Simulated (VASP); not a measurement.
# Co2Si: magnetic orders, part 3 of 5

Is Co2Si a ferromagnet or an antiferromagnet at this level? The start is a cell from a database of measured crystal structures.

VASP 6.6.1, plane waves and PAW; the level of theory is named at each step.

Still holding for the runs below: The magnetic state follows from one typed start and may not be the lowest. The k-mesh is coarse for a metal. A U on the itinerant d states of such a compound is hard to justify; it moves the bands at the Fermi level and favours large moments.

So far. Step 4 (Magnetic order, start order fm, signs ++++++++): The largest moment at the end is 1.21 μB, and the moments of the cell sum to 6.21 μB.

## (5) Magnetic order, start order AFM 1, signs +--++--+

This step: LDA, DFT+U (Co d 5 eV), spin-polarised, from moments of both signs; plane waves and PAW (Co, Si) (VASP 6.6.1).

INCAR reads:

```
SYSTEM = Co2Si
PREC = Normal
ENCUT = 350
EDIFF = 1E-06
NELM = 150
ISMEAR = 0
SIGMA = 0.05
LREAL = .FALSE.
ALGO = Normal
GGA = CA
NBANDS = 70
ISPIN = 2
MAGMOM = 2 -2 -2 2 2 -2 -2 2 0 0 0 0
LDAU = .TRUE.
LDAUTYPE = 2
LDAUL = 2 -1
LDAUU = 5 0
LDAUJ = 0 0
LDAUPRINT = 1
LASPH = .TRUE.
LMAXMIX = 4
LORBIT = 11
LWAVE = .FALSE.
LCHARG = .TRUE.
AMIX = 0.2
BMIX = 1E-04
AMIX_MAG = 0.8
BMIX_MAG = 1E-04
```

POSCAR reads:

```
Co2Si
1.0
    4.7199584204      0.0000000000      0.0000000000
    0.0000000000      3.6277631393      0.0000000000
    0.0000000000      0.0000000000      6.7814749036
Co Si
8 4
Direct
    0.3250699877      0.7500000000      0.9316561679
    0.6749300123      0.2500000000      0.0683438321
    0.1749300123      0.2500000000      0.4316561679
    0.8250699877      0.7500000000      0.5683438321
    0.4661693488      0.7500000000      0.2745528950
    0.5338306512      0.2500000000      0.7254471050
    0.0338306512      0.2500000000      0.7745528950
    0.9661693488      0.7500000000      0.2254471050
    0.7974367648      0.7500000000      0.9010479468
    0.2025632352      0.2500000000      0.0989520532
    0.7025632352      0.2500000000      0.4010479468
    0.2974367648      0.7500000000      0.5989520532
```

KPOINTS reads:

```
Automatic mesh
0
Gamma
4 5 3
0 0 0
```

The projector-augmented-wave data sets are Co and Si (LDA family, release 64).

Started as:

```console
$ mpirun -np 1 vasp_std
```

What it wrote:

```text
[... set-up lines as in an earlier step ...]
 entering main loop
       N       E                     dE             d eps       ncg     rms          rms(c)
DAV:   1     0.625577938308E+03    0.62558E+03   -0.26936E+04  5040   0.120E+03
DAV:   2     0.413324388734E+01   -0.62144E+03   -0.57604E+03  5040   0.305E+02
DAV:   3    -0.654165856631E+02   -0.69550E+02   -0.63799E+02  5254   0.127E+02
DAV:   4    -0.677942080170E+02   -0.23776E+01   -0.23584E+01  5828   0.254E+01
DAV:   5    -0.678648455528E+02   -0.70638E-01   -0.70608E-01  6948   0.371E+00    0.417E+01
DAV:   6    -0.612553058001E+02    0.66095E+01   -0.19613E+01  5982   0.520E+01    0.195E+01
DAV:   7    -0.628900217423E+02   -0.16347E+01   -0.74825E+00  6146   0.419E+01    0.179E+01
DAV:   8    -0.621696859320E+02    0.72034E+00   -0.32862E+00  5948   0.339E+01    0.115E+01
DAV:   9    -0.625390456250E+02   -0.36936E+00   -0.15166E+00  8282   0.124E+01    0.562E+00
DAV:  10    -0.627828300796E+02   -0.24378E+00   -0.82579E-01  6930   0.594E+00    0.242E+00
DAV:  11    -0.628758193171E+02   -0.92989E-01   -0.16413E-01  5950   0.421E+00    0.174E+00
DAV:  12    -0.629626309991E+02   -0.86812E-01   -0.10806E-01  7678   0.259E+00    0.121E+00
DAV:  13    -0.630031580661E+02   -0.40527E-01   -0.61684E-02  6294   0.167E+00    0.695E-01
DAV:  14    -0.630242825841E+02   -0.21125E-01   -0.25199E-02  7468   0.126E+00    0.415E-01
DAV:  15    -0.630379200901E+02   -0.13638E-01   -0.28674E-02  7146   0.101E+00    0.293E-01
DAV:  16    -0.630409874129E+02   -0.30673E-02   -0.72500E-03  6084   0.762E-01    0.211E-01
DAV:  17    -0.630426133434E+02   -0.16259E-02   -0.41577E-03  6080   0.391E-01    0.144E-01
DAV:  18    -0.630439952320E+02   -0.13819E-02   -0.38780E-03  8112   0.402E-01    0.764E-02
DAV:  19    -0.630442267743E+02   -0.23154E-03   -0.11475E-03  5656   0.230E-01    0.521E-02
DAV:  20    -0.630444135925E+02   -0.18682E-03   -0.22010E-04  8650   0.101E-01    0.409E-02
DAV:  21    -0.630445737103E+02   -0.16012E-03   -0.25946E-04  8474   0.109E-01    0.363E-02
DAV:  22    -0.630447220235E+02   -0.14831E-03   -0.25784E-04  8564   0.116E-01    0.276E-02
DAV:  23    -0.630448477002E+02   -0.12568E-03   -0.27568E-04  8446   0.116E-01    0.232E-02
DAV:  24    -0.630449562107E+02   -0.10851E-03   -0.33528E-04  8624   0.123E-01    0.207E-02
DAV:  25    -0.630450440804E+02   -0.87870E-04   -0.43737E-04  8814   0.138E-01    0.180E-02
DAV:  26    -0.630450797467E+02   -0.35666E-04   -0.15498E-04  6500   0.684E-02    0.137E-02
DAV:  27    -0.630450986987E+02   -0.18952E-04   -0.44459E-05  7162   0.370E-02    0.116E-02
DAV:  28    -0.630451353762E+02   -0.36677E-04   -0.22486E-04  8900   0.980E-02    0.110E-02
DAV:  29    -0.630451491591E+02   -0.13783E-04   -0.61944E-05  7116   0.452E-02    0.900E-03
DAV:  30    -0.630451619996E+02   -0.12840E-04   -0.85144E-05  7996   0.616E-02    0.715E-03
DAV:  31    -0.630451690071E+02   -0.70075E-05   -0.45547E-05  7276   0.411E-02    0.636E-03
DAV:  32    -0.630451721917E+02   -0.31846E-05   -0.24415E-05  7116   0.296E-02    0.440E-03
DAV:  33    -0.630451731325E+02   -0.94073E-06   -0.57014E-06  4794   0.156E-02
   1 F= -.63045173E+02 E0= -.63041294E+02  d E =-.775816E-02  mag=     0.0000
```

The job ended after 5.1 min (1 MPI rank of AMD EPYC 7R43, shared host; peak memory 0.18 GiB).

OUTCAR, selected parts (step 5):

```text
 Found     18 irreducible k-points:

   NELECT =      88.0000    total number of electrons

atom =   1  type =  1  l = 2

 onsite density matrix

spin component  1

  0.8030 -0.0248  0.0000 -0.0000 -0.0000
 -0.0248  0.8264 -0.0000 -0.0000 -0.0000
  0.0000 -0.0000  0.8713  0.0059  0.0065
 -0.0000 -0.0000  0.0059  0.8944 -0.0012
 -0.0000 -0.0000  0.0065 -0.0012  0.8728

spin component  2

  0.7418 -0.0822 -0.0000 -0.0000  0.0000
 -0.0822  0.7424  0.0000 -0.0000 -0.0000
 -0.0000  0.0000  0.7214  0.2023  0.0040
 -0.0000 -0.0000  0.2023  0.5177  0.0146
  0.0000 -0.0000  0.0040  0.0146  0.8463

 occupancies and eigenvectors

  o =  0.3929  v =  0.0000  0.0000  0.0000  0.0000  0.0000  0.0000 -0.0000 -0.5240  0.8514 -0.0228      0.0000  0.0000  0.0000  0.0000  0.0000  0.0000  0.0000  0.0000  0.0000  0.0000
  o =  0.6599  v =  0.0000  0.0000  0.0000  0.0000  0.0000 -0.7086 -0.7056 -0.0000 -0.0000  0.0000      0.0000  0.0000  0.0000  0.0000  0.0000  0.0000  0.0000  0.0000  0.0000  0.0000
  o =  0.7873  v = -0.8448 -0.5351  0.0000 -0.0000 -0.0000  0.0000  0.0000  0.0000  0.0000  0.0000      0.0000  0.0000  0.0000  0.0000  0.0000  0.0000  0.0000  0.0000  0.0000  0.0000
  o =  0.8243  v =  0.0000  0.0000  0.0000  0.0000  0.0000  0.7056 -0.7086 -0.0000 -0.0000  0.0000      0.0000  0.0000  0.0000  0.0000  0.0000  0.0000  0.0000  0.0000  0.0000  0.0000
  o =  0.8352  v =  0.0000  0.0000  0.0000  0.0000  0.0000  0.0000 -0.0000  0.6177  0.3614 -0.6985      0.0000  0.0000  0.0000  0.0000  0.0000  0.0000  0.0000  0.0000  0.0000  0.0000
  o =  0.8421  v =  0.5351 -0.8448  0.0000 -0.0000 -0.0000  0.0000  0.0000  0.0000  0.0000  0.0000      0.0000  0.0000  0.0000  0.0000  0.0000  0.0000  0.0000  0.0000  0.0000  0.0000
  o =  0.8574  v =  0.0000  0.0000  0.0000  0.0000  0.0000  0.0000  0.0000  0.5865  0.3800  0.7153      0.0000  0.0000  0.0000  0.0000  0.0000  0.0000  0.0000  0.0000  0.0000  0.0000
  o =  0.8646  v =  0.0000  0.0000  0.7609 -0.1749 -0.6249  0.0000  0.0000  0.0000  0.0000  0.0000      0.0000  0.0000  0.0000  0.0000  0.0000  0.0000  0.0000  0.0000  0.0000  0.0000
  o =  0.8781  v =  0.0000 -0.0000  0.6041 -0.1609  0.7805  0.0000  0.0000  0.0000  0.0000  0.0000      0.0000  0.0000  0.0000  0.0000  0.0000  0.0000  0.0000  0.0000  0.0000  0.0000
  o =  0.8958  v =  0.0000 -0.0000  0.2371  0.9713  0.0168  0.0000  0.0000  0.0000  0.0000  0.0000      0.0000  0.0000  0.0000  0.0000  0.0000  0.0000  0.0000  0.0000  0.0000  0.0000

atom =   2  type =  1  l = 2

 onsite density matrix

spin component  1

  0.7418 -0.0822  0.0000  0.0000 -0.0000
 -0.0822  0.7424  0.0000 -0.0000  0.0000
  0.0000  0.0000  0.7214  0.2023  0.0040
  0.0000 -0.0000  0.2023  0.5177  0.0146
 -0.0000  0.0000  0.0040  0.0146  0.8463

spin component  2

  0.8030 -0.0248  0.0000 -0.0000  0.0000
 -0.0248  0.8264  0.0000 -0.0000  0.0000
  0.0000  0.0000  0.8713  0.0059  0.0065
 -0.0000 -0.0000  0.0059  0.8944 -0.0012
  0.0000  0.0000  0.0065 -0.0012  0.8728

 occupancies and eigenvectors

  o =  0.3929  v =  0.0000  0.0000 -0.5240  0.8514 -0.0228  0.0000  0.0000  0.0000  0.0000  0.0000      0.0000  0.0000  0.0000  0.0000  0.0000  0.0000  0.0000  0.0000  0.0000  0.0000
  o =  0.6599  v = -0.7086 -0.7056  0.0000  0.0000 -0.0000  0.0000  0.0000  0.0000  0.0000  0.0000      0.0000  0.0000  0.0000  0.0000  0.0000  0.0000  0.0000  0.0000  0.0000  0.0000
  o =  0.7873  v =  0.0000  0.0000  0.0000  0.0000  0.0000 -0.8448 -0.5351  0.0000 -0.0000  0.0000      0.0000  0.0000  0.0000  0.0000  0.0000  0.0000  0.0000  0.0000  0.0000  0.0000
  o =  0.8243  v =  0.7056 -0.7086  0.0000  0.0000 -0.0000  0.0000  0.0000  0.0000  0.0000  0.0000      0.0000  0.0000  0.0000  0.0000  0.0000  0.0000  0.0000  0.0000  0.0000  0.0000
  o =  0.8352  v =  0.0000  0.0000  0.6177  0.3614 -0.6985  0.0000  0.0000  0.0000  0.0000  0.0000      0.0000  0.0000  0.0000  0.0000  0.0000  0.0000  0.0000  0.0000  0.0000  0.0000
  o =  0.8421  v =  0.0000  0.0000  0.0000  0.0000  0.0000  0.5351 -0.8448  0.0000 -0.0000  0.0000      0.0000  0.0000  0.0000  0.0000  0.0000  0.0000  0.0000  0.0000  0.0000  0.0000
  o =  0.8574  v =  0.0000  0.0000  0.5865  0.3800  0.7153  0.0000  0.0000  0.0000  0.0000  0.0000      0.0000  0.0000  0.0000  0.0000  0.0000  0.0000  0.0000  0.0000  0.0000  0.0000
  o =  0.8646  v =  0.0000  0.0000  0.0000  0.0000  0.0000  0.0000 -0.0000 -0.7609  0.1749  0.6249      0.0000  0.0000  0.0000  0.0000  0.0000  0.0000  0.0000  0.0000  0.0000  0.0000
  o =  0.8781  v =  0.0000  0.0000  0.0000  0.0000  0.0000  0.0000  0.0000  0.6041 -0.1609  0.7805      0.0000  0.0000  0.0000  0.0000  0.0000  0.0000  0.0000  0.0000  0.0000  0.0000
  o =  0.8958  v =  0.0000  0.0000  0.0000  0.0000  0.0000  0.0000  0.0000 -0.2371 -0.9713 -0.0168      0.0000  0.0000  0.0000  0.0000  0.0000  0.0000  0.0000  0.0000  0.0000  0.0000

atom =   3  type =  1  l = 2

 onsite density matrix

spin component  1

  0.7418  0.0822 -0.0000  0.0000 -0.0000
  0.0822  0.7424 -0.0000 -0.0000  0.0000
 -0.0000 -0.0000  0.7214 -0.2023  0.0040
  0.0000 -0.0000 -0.2023  0.5177 -0.0146
 -0.0000  0.0000  0.0040 -0.0146  0.8463

spin component  2

  0.8030  0.0248 -0.0000 -0.0000  0.0000
  0.0248  0.8264 -0.0000 -0.0000  0.0000
 -0.0000 -0.0000  0.8713 -0.0059  0.0065
 -0.0000 -0.0000 -0.0059  0.8944  0.0012
  0.0000  0.0000  0.0065  0.0012  0.8728

 occupancies and eigenvectors

[...]
o =  0.8519  v =  0.0000  0.0000  0.0000  0.0000  0.0000  0.6662 -0.7458  0.0000  0.0000  0.0000      0.0000  0.0000  0.0000  0.0000  0.0000  0.0000  0.0000  0.0000  0.0000  0.0000
  o =  0.8716  v =  0.0000  0.0000  0.0000  0.0000  0.0000  0.0000 -0.0000 -0.4071 -0.4285 -0.8066      0.0000  0.0000  0.0000  0.0000  0.0000  0.0000  0.0000  0.0000  0.0000  0.0000
  o =  0.8792  v = -0.7187 -0.6954 -0.0000 -0.0000  0.0000  0.0000  0.0000  0.0000  0.0000  0.0000      0.0000  0.0000  0.0000  0.0000  0.0000  0.0000  0.0000  0.0000  0.0000  0.0000
  o =  0.8856  v =  0.0000  0.0000  0.5630 -0.6285  0.5366  0.0000  0.0000  0.0000  0.0000  0.0000      0.0000  0.0000  0.0000  0.0000  0.0000  0.0000  0.0000  0.0000  0.0000  0.0000
  o =  0.8993  v =  0.6954 -0.7187 -0.0000 -0.0000  0.0000  0.0000  0.0000  0.0000  0.0000  0.0000      0.0000  0.0000  0.0000  0.0000  0.0000  0.0000  0.0000  0.0000  0.0000  0.0000
  o =  0.9130  v =  0.0000 -0.0000  0.8261  0.4471 -0.3430  0.0000  0.0000  0.0000  0.0000  0.0000      0.0000  0.0000  0.0000  0.0000  0.0000  0.0000  0.0000  0.0000  0.0000  0.0000
  o =  0.9170  v =  0.0000  0.0000  0.0243 -0.6364 -0.7709  0.0000  0.0000  0.0000  0.0000  0.0000      0.0000  0.0000  0.0000  0.0000  0.0000  0.0000  0.0000  0.0000  0.0000  0.0000

 E-fermi :  12.7903

 spin component 1
 k-point     1 :       0.0000    0.0000    0.0000
  band No.  band energies     occupation
    ...
     39      11.3793      1.00000
     40      11.4899      1.00000
     41      11.7722      1.00000
     42      11.9676      1.00000
     43      12.4525      1.00000
     44      12.9426      0.00001
     45      13.0836      0.00000
     46      13.1949      0.00000
     47      13.7797      0.00000
     48      14.3048      0.00000
    ...

 k-point     2 :       0.2500    0.0000    0.0000
  band No.  band energies     occupation
    ...
     39      11.4346      1.00000
     40      11.5147      1.00000
     41      11.5999      1.00000
     42      12.3652      1.00000
     43      12.6398      0.99999
     44      13.0367      0.00000
     45      13.4048      0.00000
     46      13.5206      0.00000
     47      14.3541      0.00000
     48      14.6254      0.00000
    ...

 k-point     3 :       0.5000    0.0000    0.0000
  band No.  band energies     occupation
    ...
     38      11.2871      1.00000
     39      11.4641      1.00000
     40      11.4641      1.00000
     41      11.9589      1.00000
     42      11.9589      1.00000
     43      13.2092      0.00000
     44      13.2092      0.00000
     45      13.7196      0.00000
     46      13.7196      0.00000
     47      15.1108      0.00000
    ...

 k-point     4 :       0.0000    0.2000    0.0000
  band No.  band energies     occupation
    ...
     40      11.4807      1.00000
     41      11.7182      1.00000
     42      12.0496      1.00000
     43      12.1040      1.00000
     44      12.5673      1.00000
     45      13.3350      0.00000
     46      13.4613      0.00000
     47      13.7548      0.00000
     48      13.9142      0.00000
     49      14.3105      0.00000
    ...

  Total        1.9001908      5.2219712      4.3534327      0.0000000      0.0000000      0.0000000
  in kB       26.2184208     72.0516276     60.0677217      0.0000000      0.0000000      0.0000000
  external PRESSURE =      52.7792567 kB  Pullay stress =       0.0000000 kB

 POSITION                                       TOTAL-FORCE (eV/Angst)
 -----------------------------------------------------------------------------------
      1.53432      2.72082      6.31800         0.052093     -0.000000      0.212405
      3.18564      0.90694      0.46347        -0.052093      0.000000     -0.212405
      0.82566      0.90694      2.92727        -0.052093     -0.000000      0.212405
      3.89430      2.72082      3.85421         0.052093      0.000000     -0.212405
      2.20030      2.72082      1.86187        -0.212581      0.000000     -0.165556
      2.51966      0.90694      4.91960         0.212581     -0.000000      0.165556
      0.15968      0.90694      5.25261         0.212581     -0.000000     -0.165556
      4.56028      2.72082      1.52886        -0.212581      0.000000      0.165556
      3.76387      2.72082      6.11043         0.003358     -0.000000      0.205758
      0.95609      0.90694      0.67104        -0.003358     -0.000000     -0.205758
      3.31607      0.90694      2.71970        -0.003358     -0.000000      0.205758
      1.40389      2.72082      4.06178         0.003358      0.000000     -0.205758
 -----------------------------------------------------------------------------------
    total drift:                                0.000000      0.000000     -0.000000

  FREE ENERGIE OF THE ION-ELECTRON SYSTEM (eV)
  ---------------------------------------------------
  free  energy   TOTEN  =       -63.0451731325 eV

  energy  without entropy=      -63.0374149766  energy(sigma->0) =      -63.04129405

 total charge
# of ion       s       p       d       tot
------------------------------------------
    1        0.499   0.667   7.793   8.959
    2        0.499   0.667   7.793   8.959
    3        0.499   0.667   7.793   8.959
    4        0.499   0.667   7.793   8.959
    5        0.476   0.643   7.632   8.750
    6        0.476   0.643   7.632   8.750
    7        0.476   0.643   7.632   8.750
    8        0.476   0.643   7.632   8.750
    9        0.743   0.948   0.000   1.691
   10        0.743   0.948   0.000   1.691
   11        0.743   0.948   0.000   1.691
   12        0.743   0.948   0.000   1.691
--------------------------------------------------
tot          6.869   9.034  61.701  77.605

 magnetization (x)
# of ion       s       p       d       tot
------------------------------------------
    1        0.017   0.026   0.698   0.742
    2       -0.017  -0.026  -0.698  -0.742
    3       -0.017  -0.026  -0.698  -0.742
    4        0.017   0.026   0.698   0.742
    5        0.007   0.001   1.317   1.325
    6       -0.007  -0.001  -1.317  -1.325
    7       -0.007  -0.001  -1.317  -1.325
    8        0.007   0.001   1.317   1.325
    9       -0.002   0.009   0.000   0.008
   10        0.002  -0.009   0.000  -0.008
   11        0.002  -0.009   0.000  -0.008
   12       -0.002   0.009   0.000   0.008
--------------------------------------------------
tot          0.000   0.000   0.000   0.000

[... 9 parts as in an earlier step ...]

[... 4 further parts left out ...]
```

This step gave:

* electronic cycles: 33
* free energy (TOTEN): -63.0452 eV
* energy at zero smearing: -63.0413 eV
* Fermi energy: 12.79 eV

Spin moment in the PAW sphere by atom:

```tsv
atom	spin moment in the PAW sphere (μB)
Co1	0.74
Co2	-0.74
Co3	-0.74
Co4	0.74
Co5	1.32
Co6	-1.32
Co7	-1.32
Co8	1.32
Si9	0.01
Si10	-0.01
Si11	-0.01
Si12	0.01
```

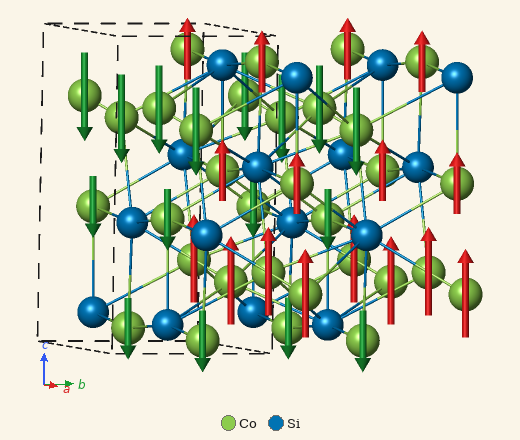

Spin moment in the PAW sphere as arrows, the longest 1.32 μB. Up and down stand for the sign. Arrows give size and sign along the axis of quantisation, drawn up and down the page. The two directions have two colours. 2×2×1 cells are drawn.

Force by atom:

```tsv
atom	x (eV/Å)	y (eV/Å)	z (eV/Å)	size
Co1	0.052	0.000	0.212	0.219
Co2	-0.052	0.000	-0.212	0.219
Co3	-0.052	0.000	0.212	0.219
Co4	0.052	0.000	-0.212	0.219
Co5	-0.213	0.000	-0.166	0.269
Co6	0.213	0.000	0.166	0.269
Co7	0.213	0.000	-0.166	0.269
Co8	-0.213	0.000	0.166	0.269
Si9	0.003	0.000	0.206	0.206
Si10	-0.003	0.000	-0.206	0.206
Si11	-0.003	0.000	0.206	0.206
Si12	0.003	0.000	-0.206	0.206
```

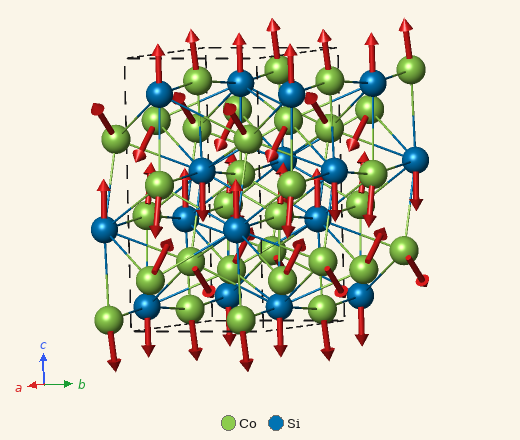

Force as arrows, the longest 0.269 eV/Å. 2×2×1 cells are drawn.

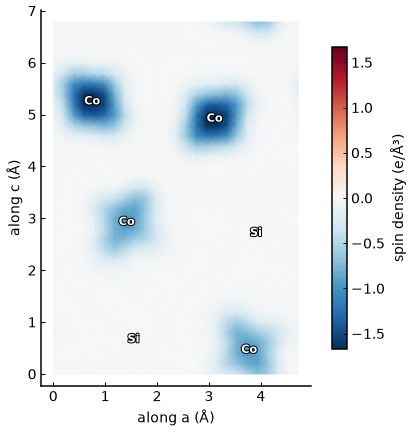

Spin density in the ac plane at fractional y = 0.250, with atoms of Co and Si within 0.2 Å of it. The map starts off the cell's origin, so that atoms lie inside it.

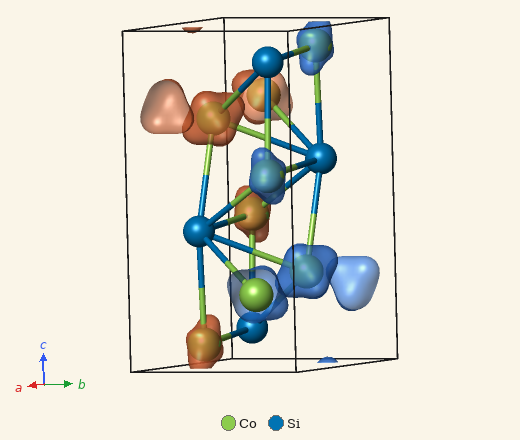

Surfaces of spin density = ±0.52 e/Å³, which hold about 50 % of the integral of its size. The two colours are the two signs.

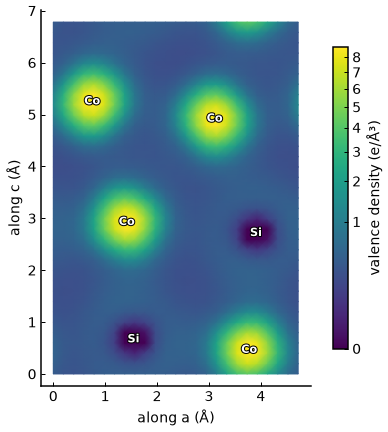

Valence density in the ac plane at fractional y = 0.250, with atoms of Co and Si within 0.2 Å of it. It is the smooth field of the valence electrons, not physical close to the nuclei. The map starts off the cell's origin, so that atoms lie inside it. The colour scale is stretched toward low values.

The largest moment at the end is 1.32 μB, and the moments of the cell sum to 0.00 μB.

(Part 3 of 5 ends here.)

[Lines on the potential files, build, host, timing and source positions are cut from VASP's logs without a mark.]

[Logs are printed without paths, hosts, clocks, repeated set-up lines and the standing remarks that a program may print on its own settings, such as how far it seeks lower states.]

[Hosts, paths, dates, database ids (printed as entryN), source tags and the programs' standing remarks are cut or masked in the printed files.]

[Runs that stopped without an error message from VASP are left out.]

[In band tables of VASP the shares of atoms and orbitals are scaled to a sum of 1 inside the atoms' spheres.]
